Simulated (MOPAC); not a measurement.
**SeF6 (selenium hexafluoride): PM3**

Wanted: a geometry optimisation of SeF6 (selenium hexafluoride). 

The results are computed with MOPAC 23.2.5.

7 further runs of the same task are left out: 7 set aside as unsound or not needed.

**Experimental background.**

From CRC Handbook of Chemistry and Physics, for the gas at 298.15 K: heat of formation -267 kcal/mol.

The results are compared with them further down.

### 1 The system as given

SeF6: 7 atoms, total charge 0, spin state singlet. SMILES: `F[Se](F)(F)(F)(F)F`. All atoms were displaced at random from a relaxed shape. The run starts from this shape.

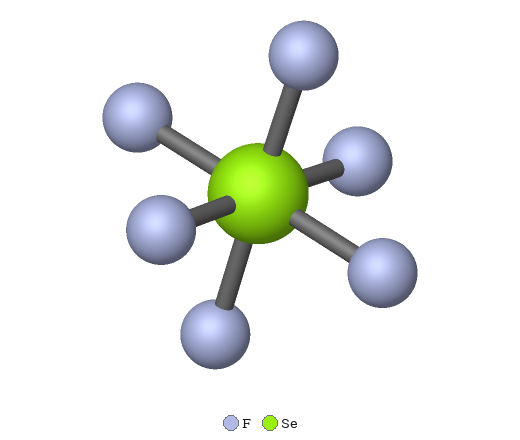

Viewed from a chosen angle; fluorine light blue, selenium green.

### 2 A geometry optimisation at PM3

run.mop

```
CYCLES=300 GRADIENTS GNORM=0.02 EF DISP MULLIK PM3 THREADS=1 AUX(PRECISION=6)
F6Se

F     -0.500554 1    -1.616880 1    -0.296118 1
Se     0.009978 1    -0.014245 1     0.009160 1
F      1.420891 1    -0.577928 1     0.766558 1
F     -0.815251 1    -0.006351 1     1.498602 1
F     -1.431719 1     0.581116 1    -0.776132 1
F      0.504674 1     1.615440 1     0.292086 1
F      0.805982 1     0.015096 1    -1.493267 1
```

Launch:

```bash
$ mopac run.mop
```

run.out:

```text
MOPAC v23.2.5
PM3 CALCULATION RESULTS
[...]
 *  GNORM      - EXIT WHEN GRADIENT NORM DROPS BELOW 0.020
[...]
           Empirical Formula: F6 Se  =     7 atoms
      MOLECULAR POINT GROUP   :   Ci
[...]
 CYCLE:     1 TIME:   0.008 TIME LEFT:  2.00D  GRAD.:    33.970 HEAT: -265.7878
[...]
 CYCLE:    25 TIME:   0.000 TIME LEFT:  2.00D  GRAD.:     0.019 HEAT: -266.7702
[...]
     SCF FIELD WAS ACHIEVED
[...]
                              SUM =       -266.77019 KCAL/MOL = FINAL HEAT OF FORMATION
          TOTAL ENERGY            =      -2836.71563 EV
          ELECTRONIC ENERGY       =      -8054.51655 EV
          CORE-CORE REPULSION     =       5217.80092 EV
          COSMO AREA              =        116.59 SQUARE ANGSTROMS
          COSMO VOLUME            =        106.18 CUBIC ANGSTROMS
          GRADIENT NORM           =          0.01942          =       0.00734 PER ATOM
          IONIZATION POTENTIAL    =         15.814142 EV
          HOMO LUMO ENERGIES (EV) =        -15.814 -4.770
          NO. OF FILLED LEVELS    =         24
          MOLECULAR WEIGHT        =        192.9504         POINT GROUP:  Oh
[...]
                             CARTESIAN COORDINATES
   1    F       -0.493589101    -1.592815924    -0.282744540
   2   Se        0.000597541    -0.002300907     0.001331239
   3    F        1.399900165    -0.572829156     0.756973556
   4    F       -0.807632300    -0.016275356     1.484928563
   5    F       -1.398626111     0.568066826    -0.754463445
   6    F        0.496045309     1.587651217     0.286217085
   7    F        0.807048616     0.012345435    -1.483222028
           Empirical Formula: F6 Se  =     7 atoms
      MOLECULAR POINT GROUP   :   Oh
[...]
              NET ATOMIC CHARGES AND DIPOLE CONTRIBUTIONS
  ATOM NO.   TYPE          CHARGE      No. of ELECS.   s-Pop       p-Pop
    1          F          -0.318897        7.3189     1.75107     5.56783
    2         Se           1.913267        4.0867     1.20360     2.88313
    3          F          -0.318853        7.3189     1.75106     5.56779
    4          F          -0.318872        7.3189     1.75105     5.56782
    5          F          -0.318893        7.3189     1.75102     5.56787
    6          F          -0.318876        7.3189     1.75106     5.56781
    7          F          -0.318877        7.3189     1.75104     5.56783
 DIPOLE           X         Y         Z       TOTAL
 POINT-CHG.     0.001     0.000     0.001     0.001
 HYBRID         0.000     0.000     0.000     0.000
 SUM            0.001     0.000     0.001     0.001
[...]
 * JOB ENDED NORMALLY *
[...]
```

Wall time 0.08 s (1 thread of Arm Neoverse V1, shared host).

Steps, from the record of the run:

| step | energy from the first frame kept (eV) | largest force (eV/Å) |
| --- | --- | --- |
| 0 | 0.0000 | 0.9382 |
| 1 | -0.0111 | 1.3430 |
| 2 | -0.0369 | 0.3835 |
| 3 | -0.0408 | 0.1907 |
| 4 | -0.0419 | 0.0820 |
| 5 | -0.0422 | 0.0294 |
| 6 | -0.0424 | 0.0217 |
| 7 | -0.0425 | 0.0210 |
| 8 | -0.0425 | 0.0139 |
| 9 | -0.0426 | 0.0097 |
| 10 | -0.0426 | 0.0055 |
| 11 | -0.0426 | 0.0044 |
| 12 | -0.0426 | 0.0026 |
| 13 | -0.0426 | 0.0023 |
| 14 | -0.0426 | 0.0020 |
| 15 | -0.0426 | 0.0028 |
| 16 | -0.0426 | 0.0031 |
| 17 | -0.0426 | 0.0029 |
| 18 | -0.0426 | 0.0026 |
| 19 | -0.0426 | 0.0022 |
| 20 | -0.0426 | 0.0017 |
| 21 | -0.0426 | 0.0009 |
| 22 | -0.0426 | 0.0006 |
| 23 | -0.0426 | 0.0005 |
| 24 | -0.0426 | 0.0005 |

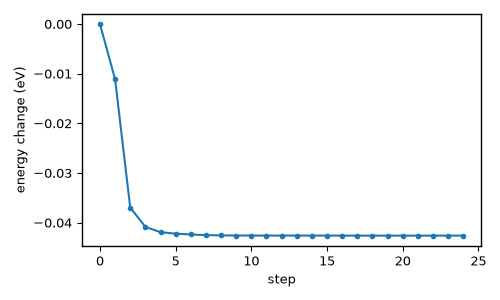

Energy along the run.

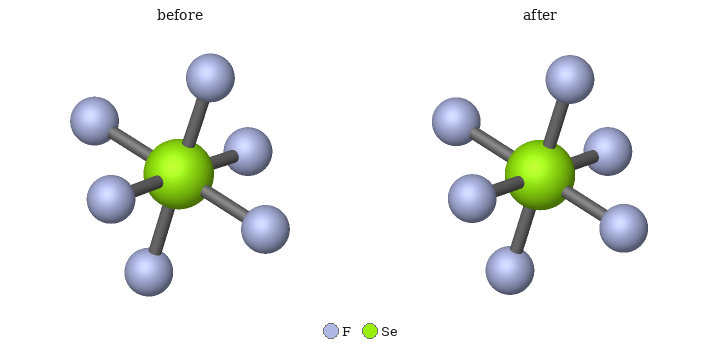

Before and after, at one scale.

After the run. Bond lengths: F1–Se2 1.690 Å, Se2–F3 1.690 Å, Se2–F4 1.690 Å, Se2–F5 1.689 Å, Se2–F6 1.690 Å, Se2–F7 1.690 Å. Some angles: F1–Se2–F3 90.0°, F1–Se2–F4 90.0°, F1–Se2–F5 90.0°, F1–Se2–F6 179.9°, F1–Se2–F7 90.0°, F3–Se2–F4 90.0°, F3–Se2–F5 180.0°, F3–Se2–F6 90.0°, F3–Se2–F7 90.0°, F4–Se2–F5 90.0°.

### 3 Results

Level: PM3.

| quantity | value |
| --- | --- |
| total energy at the end | -104.24738 Eh |
| dipole moment | 0.00 D |
| HOMO energy | -15.81 eV |
| LUMO energy | -4.77 eV |
| HOMO–LUMO gap | 11.04 eV |
| heat of formation | -266.8 kcal/mol |

What this shows: At the final geometry: Bond lengths: F1–Se2 1.690 Å, Se2–F3 1.690 Å, Se2–F4 1.690 Å, Se2–F5 1.689 Å, Se2–F6 1.690 Å, Se2–F7 1.690 Å. Some angles: F1–Se2–F3 90.0°, F1–Se2–F4 90.0°, F1–Se2–F5 90.0°, F1–Se2–F6 179.9°, F1–Se2–F7 90.0°, F3–Se2–F4 90.0°, F3–Se2–F5 180.0°, F3–Se2–F6 90.0°, F3–Se2–F7 90.0°, F4–Se2–F5 90.0°. The optimisation took 24 steps and changed the energy by -0.043 eV. The measured heat of formation at 298 K is -267.0 kcal/mol (CRC Handbook of Chemistry and Physics); the method is off by +0.2 kcal/mol.
